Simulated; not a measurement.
## One crystal, many levels of theory: Diamond (Fd-3m, 2 atoms a cell)

What gap does each level of theory give for Diamond (Fd-3m, 2 atoms a cell), and in what time?

Program: an electronic-structure code. Level of theory: density functionals, hybrids and G0W0, plane waves, PAW. Results are calculated unless marked as measured.

**The experiments to reproduce.**

- Gap 5.47 eV: experimental band gap used as input; bulk crystal (quoted in “Enhanced Electron Emission Performance and Air‐Surface Stability in ScO‐Terminated Diamond for Thermionic Energy Converters”, 2024, pmc:11600692).

- Gap 5.5 eV: band gap, experimental literature value; bulk crystal (quoted in “Fermi level pinning by defects can explain the large reported carbon 1s binding energy variations in diamond”, 2019, arxiv:1902.02958).

Report form: the programs' logs are mostly left out.

In doubt: masses and optical values from hybrid runs of this build are listed as unsure (step 9), which bears on the screening that GW takes from such a start.

### Step 1. Starting point

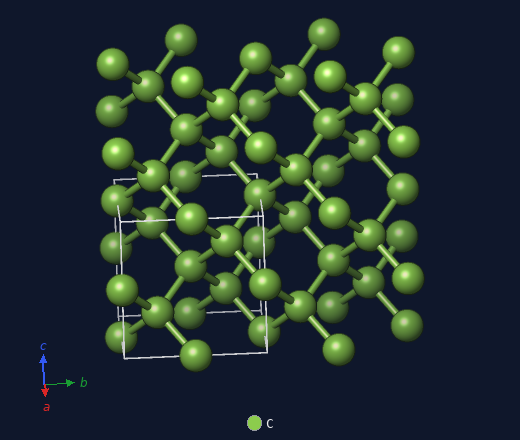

The starting structure, seen slightly off an axis (carbon green). 1×2×2 cells are drawn. This picture shows the conventional cell, with its axes. Some periodic images of atoms are drawn too.

The cell and positions come from the Crystallography Open Database and are kept as given unless a step says otherwise.

The logs state that the PAW files were generated under PBE.

### Step 2. LDA on the 12×12×12 mesh

This step: DFT, LDA, plane waves, PAW; PAW set soft_1.

File input.yaml:

```yaml
crystal:
  lattice:
    - [0.0, 1.78337, 1.78337]
    - [1.78337, 0.0, 1.78337]
    - [1.78337, 1.78337, 0.0]
  atoms:
    - { symbol: C, position: [0.0, 0.0, 0.0] }
    - { symbol: C, position: [0.25, 0.25, 0.25] }
kpoints:
  mp_grid: { grid: [12, 12, 12] }
  band_path:
    path:
      - [0.0, 0.0, 0.0]
      - [0.5, 0.0, 0.5]
      - [0.625, 0.25, 0.625]
      - [0.375, 0.375, 0.75]
      - [0.5, 0.5, 0.5]
      - [0.5, 0.25, 0.75]
      - [0.35, 0.0, 0.35]
    npoints: 1
hamiltonian:
  xc: lda
  pseudopotentials: { kind: paw, paw: { folder: soft_1 }, xc_functional: pbe }
scf:
  occupations: { method: fixed }
  n_extra_bands: 4
output:
  eigenvalues: true
  forces: true
  stress: true
  write_density: true
  write_potential: true
  elf: true
  volumetric_format: npy
```

The run is started by

```console
dft run input.yaml --threads 3 --pin off --max-ram 92160MiB --backend cuda --events-out ev --progress --plain --runs-dir out --devices 1 --max-vram 13GiB
```

Elapsed: 9.5 s, on 1 × NVIDIA H100 80GB HBM3 (shared by 6 runs) with 3 threads of AMD EPYC 7R13 (Zen 3), shared host; peak memory 0.83 GiB; 6.2 s of CPU time.

Numbers from this step:

| Property | Result |
| --- | --- |
| pressure | -13.20 GPa |
| gap | 4.109 eV |
| valence top at | Γ |
| conduction bottom at | k = (0.350, 0.000, 0.350) |
| least direct gap | 5.539 eV |

Over mesh and listed points the gap is 4.109 eV, from k = Γ to k = (0.350, 0.000, 0.350). The least direct gap found is 5.539 eV, at k = Γ. On the 12×12×12 mesh alone the same run gives 4.129 eV, so that mesh misses an edge of LDA: 4.129 − 4.109 = +0.020 eV. The pressure in this cell is -13 GPa; the cell is kept.

### Step 3. PBE on the 12×12×12 mesh

Levels along a band path and on the mesh show where this functional puts the band edges.

This step: DFT, PBE, plane waves, PAW; PAW set soft_1.

input.yaml, the sections that differ from step 2:

```yaml
kpoints:
  mp_grid: { grid: [12, 12, 12] }
  band_path:
    path:
      - [[0.0, 0.0, 0.0], [0.5, 0.0, 0.5], [0.625, 0.25, 0.625]]
      - [[0.375, 0.375, 0.75], [0.0, 0.0, 0.0], [0.5, 0.5, 0.5], [0.5, 0.25, 0.75], [0.5, 0.0, 0.5]]
    npoints: 10
hamiltonian:
  xc: pbe
  pseudopotentials: { kind: paw, paw: { folder: soft_1 } }
scf:
  occupations: { method: fermi_dirac, width: 0.02 }
  n_extra_bands: 4
# crystal, output: as in step 2
```

Wall time 12 s (1 × NVIDIA H100 80GB HBM3 (shared by 6 runs) with 3 threads); peak memory 0.88 GiB; 4.8 s of CPU time.

Numbers from this step:

| Quantity | Value |
| --- | --- |
| pressure | 1.794 GPa |
| filled bands | 4 |
| gap | 4.141 eV |
| valence top at | Γ |
| conduction bottom at | k = (0.350, 0.000, 0.350) |
| least direct gap | 5.592 eV |

Over mesh and path the gap is 4.141 eV, from k = Γ to k = (0.350, 0.000, 0.350). The least direct gap found is 5.592 eV, at k = Γ. On the 12×12×12 mesh alone the same run gives 4.160 eV, so that mesh misses an edge of PBE: 4.160 − 4.141 = +0.019 eV. PBE against LDA: 4.141 − 4.109 = +0.032 eV, with the same mesh, files and cutoff, and both edges at the same k points.

### Step 4. r2SCAN on the 12×12×12 mesh

r2SCAN is a meta-GGA: it depends on the kinetic-energy density as well as on the density and its gradient.

This step: DFT, r2SCAN, plane waves, PAW; PAW set soft_1.

File input.yaml:

```yaml
crystal:
  lattice:
    - [0.0, 1.78337, 1.78337]
    - [1.78337, 0.0, 1.78337]
    - [1.78337, 1.78337, 0.0]
  atoms:
    - { symbol: C, position: [0.0, 0.0, 0.0] }
    - { symbol: C, position: [0.25, 0.25, 0.25] }
kpoints:
  mp_grid: { grid: [12, 12, 12] }
  band_path:
    path:
      - [0.0, 0.0, 0.0]
      - [0.5, 0.0, 0.5]
      - [0.625, 0.25, 0.625]
      - [0.375, 0.375, 0.75]
      - [0.5, 0.5, 0.5]
      - [0.5, 0.25, 0.75]
      - [0.35, 0.0, 0.35]
    npoints: 1
hamiltonian:
  xc: r2scan
  pseudopotentials: { kind: paw, paw: { folder: soft_1 } }
scf:
  occupations: { method: fixed }
  n_extra_bands: 4
output:
  eigenvalues: true
  forces: true
  stress: true
```

Wall time 12 s (1 × NVIDIA H100 80GB HBM3 (shared by 6 runs) with 3 threads); peak memory 0.88 GiB; 10 s of CPU time.

This step gave:

```
pressure             : -2.420 GPa
gap                  : 4.351 eV
valence top at       : Γ
conduction bottom at : k = (0.350, 0.000, 0.350)
least direct gap     : 5.878 eV
```

Over mesh and listed points the gap is 4.351 eV, from k = Γ to k = (0.350, 0.000, 0.350). The least direct gap found is 5.878 eV, at k = Γ. On the 12×12×12 mesh alone the same run gives 4.371 eV, so that mesh misses an edge of r2SCAN: 4.371 − 4.351 = +0.020 eV. r2SCAN against PBE: 4.351 − 4.141 = +0.210 eV. The runs also differ in plane-wave cutoff (420 eV and 500 eV), so how much of this comes from the functional alone is not known.

### Step 5. HSE06 on the 8×8×8 mesh

HSE06 mixes in a quarter of exact exchange at short range.

This step: DFT, HSE06, plane waves, PAW; PAW set soft_1.

input.yaml: that of step 4 with these lines changed.

```diff
@@ -9,3 +9,3 @@
 kpoints:
-  mp_grid: { grid: [12, 12, 12] }
+  mp_grid: { grid: [8, 8, 8] }
   band_path:
@@ -21,3 +21,3 @@
 hamiltonian:
-  xc: r2scan
+  xc: hse06
   pseudopotentials: { kind: paw, paw: { folder: soft_1 } }
@@ -28,3 +28 @@
   eigenvalues: true
-  forces: true
-  stress: true
```

The job ended after 14 s (1 × NVIDIA H100 80GB HBM3 (shared by 6 runs) with 3 threads; peak memory 1 GiB).

This step gave:

| Quantity | Value |
| --- | --- |
| gap | 5.289 eV |
| valence top at | Γ |
| conduction bottom at | k = (0.000, 0.375, 0.375) |
| least direct gap | 6.976 eV |
| exact-exchange fraction | 0.25 |

Over mesh and listed points the gap is 5.289 eV, from k = Γ to k = (0.000, 0.375, 0.375). The least direct gap found is 6.976 eV, at k = Γ. HSE06 against PBE: 5.289 − 4.141 = +1.148 eV. The runs also differ in mesh (12×12×12 and 8×8×8), and the conduction bottom lies at another k point, so how much of this comes from the functional alone is not known.

### Step 6. PBE0 on the 8×8×8 mesh

PBE0 mixes in a quarter of exact exchange at all distances.

This step: DFT, PBE0, plane waves, PAW; PAW set soft_1.

input.yaml: that of step 5 with these lines changed.

```diff
@@ -21,3 +21,3 @@
 hamiltonian:
-  xc: hse06
+  xc: pbe0
   pseudopotentials: { kind: paw, paw: { folder: soft_1 } }
@@ -28 +28,5 @@
   eigenvalues: true
+  write_density: true
+  write_potential: true
+  elf: true
+  volumetric_format: npy
```

Run time: 30 s. Hardware: 1 × NVIDIA H100 80GB HBM3 (shared by 6 runs) with 3 threads; peak memory 1 GiB; 15 s of CPU time.

Numbers from this step:

- gap: 6.037 eV
- valence top at: Γ
- conduction bottom at: k = (0.000, 0.375, 0.375)
- least direct gap: 7.701 eV
- exact-exchange fraction: 0.25

Over mesh and listed points the gap is 6.037 eV, from k = Γ to k = (0.000, 0.375, 0.375). The least direct gap found is 7.701 eV, at k = Γ. PBE0 against HSE06: 6.037 − 5.289 = +0.748 eV, with the same mesh, files and cutoff, and both edges at the same k points.

### Step 7. DDH-PBE0 on the 8×8×8 mesh

The input asks for a share of exact exchange of one over the crystal's ε∞, which the program works out first.

This step: DFT, dielectric-dependent PBE0 (fraction 1/eps_inf of PBE), plane waves, PAW; PAW set soft_1.

input.yaml, the sections that differ from step 6:

```yaml
crystal:
  lattice:
    - [0.0, 1.78337, 1.78337]
    - [1.78337, 0.0, 1.78337]
    - [1.78337, 1.78337, 0.0]
  atoms:
    - { symbol: C, position: [0.0, 0.0, 0.0] }
    - { symbol: C, position: [0.25, 0.25, 0.25] }
  host: atoms
hamiltonian:
  xc:
    exchange: pbe
    correlation: pbe
    exx: { coeff: inverse_dielectric }
  pseudopotentials: { kind: paw, paw: { folder: soft_1 } }
output:
  eigenvalues: true
# kpoints, scf: as in step 6
```

Wall time 26 s (1 × NVIDIA H100 80GB HBM3 (shared by 6 runs) with 3 threads); peak memory 1.1 GiB; 21 s of CPU time.

This step gave:

* gap: 5.432 eV
* valence top at: Γ
* conduction bottom at: k = (0.000, 0.375, 0.375)
* least direct gap: 7.026 eV
* exact-exchange fraction: 0.1711

Over mesh and listed points the gap is 5.432 eV, from k = Γ to k = (0.000, 0.375, 0.375). The least direct gap found is 7.026 eV, at k = Γ. DDH-PBE0 against PBE0: 5.432 − 6.037 = −0.605 eV, with the same mesh, files and cutoff, and both edges at the same k points.

### Step 8. G0W0@PBE, 8×8×8 mesh, 72 empty bands, screening to 200 eV, PAW set soft_1 files

G0W0 replaces the xc potential by a self-energy built once from the orbitals of the start. Levels are corrected in the window of bands that the input names, at points of the mesh.

This step: G0W0 on PBE, plane waves, PAW; PAW set soft_1.

File input.yaml:

```yaml
crystal:
  lattice:
    - [0.0, 1.78337, 1.78337]
    - [1.78337, 0.0, 1.78337]
    - [1.78337, 1.78337, 0.0]
  atoms:
    - { symbol: C, position: [0.0, 0.0, 0.0] }
    - { symbol: C, position: [0.25, 0.25, 0.25] }
kpoints:
  mp_grid: { grid: [8, 8, 8] }
hamiltonian:
  xc: pbe
  pseudopotentials: { kind: paw, paw: { folder: soft_1 } }
scf:
  occupations: { method: fixed }
gw:
  n_empty_bands: 72
  ecut_chi: 200.0
  qp_bands: [v2, c2]
  qp_kpoints: band_edges
  screening: { model: contour_deformation }
```

Run time: 17 s. Hardware: 1 × NVIDIA H100 80GB HBM3 (shared by 6 runs) with 3 threads; peak memory 0.96 GiB.

This step gave:

* bands summed: 76
* RPA ε∞ on this mesh (eigenvalues): 5.608, 5.608, 5.608
* plane waves in the screening matrix: 65
* G0W0 gap over the corrected points: 5.472 eV
* k of the valence top: 0, 0, 0
* k of the conduction bottom: 0, 0.375, 0.375
* starting gap on the mesh: 4.141 eV
* Z at the valence top: 0.8276
* Z at the conduction bottom: 0.8391
* least direct G0W0 gap over the corrected points: 7.338 eV

Over 12 of 29 irreducible mesh points the G0W0 gap is 5.472 eV, from k = Γ to k = (0.000, 0.375, 0.375). The PBE gap of this run on the mesh is 4.141 eV. The two states that bound the G0W0 gap lie that far apart at the start, so the correction of the gap is 5.472 − 4.141 = +1.331 eV.

### Step 9. G0W0@HSE06, 8×8×8 mesh, 33 empty bands, screening to 120 eV, PAW set soft_1 files

This step: G0W0 on HSE06, plane waves, PAW; PAW set soft_1.

input.yaml: that of step 8 with these lines changed.

```diff
@@ -11,3 +11,3 @@
 hamiltonian:
-  xc: pbe
+  xc: hse06
   pseudopotentials: { kind: paw, paw: { folder: soft_1 } }
@@ -16,4 +16,4 @@
 gw:
-  n_empty_bands: 72
-  ecut_chi: 200.0
+  n_empty_bands: 33
+  ecut_chi: 120
   qp_bands: [v2, c2]
```

It took 33 s on 1 × NVIDIA H100 80GB HBM3 (shared by 6 runs) with 3 threads; peak memory 1.1 GiB; 25 s of CPU time.

This step gave:

| Item | Value |
| --- | --- |
| bands summed | 37 |
| RPA ε∞ on this mesh (eigenvalues) | 4.994, 4.994, 4.994 |
| plane waves in the screening matrix | 27 |
| G0W0 gap over the corrected points | 5.734 eV |
| k of the valence top | 0, 0, 0 |
| k of the conduction bottom | 0, 0.375, 0.375 |
| starting gap on the mesh | 5.289 eV |
| Z at the valence top | 0.8477 |
| Z at the conduction bottom | 0.8573 |
| least direct G0W0 gap over the corrected points | 7.695 eV |

Over 12 of 29 irreducible mesh points the G0W0 gap is 5.734 eV, from k = Γ to k = (0.000, 0.375, 0.375). The HSE06 gap of this run on the mesh is 5.289 eV. The two states that bound the G0W0 gap lie that far apart at the start, so the correction of the gap is 5.734 − 5.289 = +0.445 eV. G0W0@HSE06 against G0W0@PBE with 37 bands (a further run, in the table below): 5.734 − 5.330 = +0.404 eV, with the same mesh, files and cutoffs, and both edges at the same k points.

### Step 10. G0W0@LDA, 8×8×8 mesh, 33 empty bands, screening to 120 eV, PAW set soft_1 files

This step: G0W0 on LDA, plane waves, PAW; PAW set soft_1.

input.yaml: that of step 9 with these lines changed.

```diff
@@ -11,4 +11,4 @@
 hamiltonian:
-  xc: hse06
-  pseudopotentials: { kind: paw, paw: { folder: soft_1 } }
+  xc: lda
+  pseudopotentials: { kind: paw, paw: { folder: soft_1 }, xc_functional: pbe }
 scf:
```

Wall time 14 s (1 × NVIDIA H100 80GB HBM3 (shared by 6 runs) with 3 threads); peak memory 0.92 GiB.

Numbers from this step:

```
bands summed                                    : 37
RPA ε∞ on this mesh (eigenvalues)               : 5.801, 5.801, 5.801
plane waves in the screening matrix             : 27
G0W0 gap over the corrected points              : 5.300 eV
k of the valence top                            : 0, 0, 0
k of the conduction bottom                      : 0, 0.375, 0.375
starting gap on the mesh                        : 4.107 eV
Z at the valence top                            : 0.8287
Z at the conduction bottom                      : 0.8398
least direct G0W0 gap over the corrected points : 7.203 eV
```

Over 12 of 29 irreducible mesh points the G0W0 gap is 5.300 eV, from k = Γ to k = (0.000, 0.375, 0.375). The LDA gap of this run on the mesh is 4.107 eV. The two states that bound the G0W0 gap lie that far apart at the start, so the correction of the gap is 5.300 − 4.107 = +1.193 eV. G0W0@LDA against G0W0@HSE06 with 37 bands: 5.300 − 5.734 = −0.434 eV, with the same mesh, files and cutoffs, and both edges at the same k points.

(Continued in part 2 of 2.)

[Paths, hosts, dates, memory and timing lines, banners, echoed tables and standing remarks are left out of the program output.]

[Logs are printed without paths, hosts, clocks, repeated set-up lines and the standing remarks that a program may print on its own settings, such as how far it seeks lower states.]

[Runs of the session that timed out or met a known fault of the program may be left out.]

[Cells called generated may have been cut or substituted from an entry of the Crystallography Open Database or the Materials Project.]

[Hosts, paths, dates, database ids (printed as entryN), source tags and the programs' standing remarks are cut or masked in the printed files.]

[Where an RPA ε∞ is given, it is that of the G0W0 mesh and is not shown converged in it. Names of k-points follow the symmetry that the program found, which can be lower than the space group named. Band edges on a path are those of the sampled points; other points can move an edge, and change direct to indirect where valleys lie close.]

[Hybrid gaps are those of their k-mesh and are not shown converged in it.]
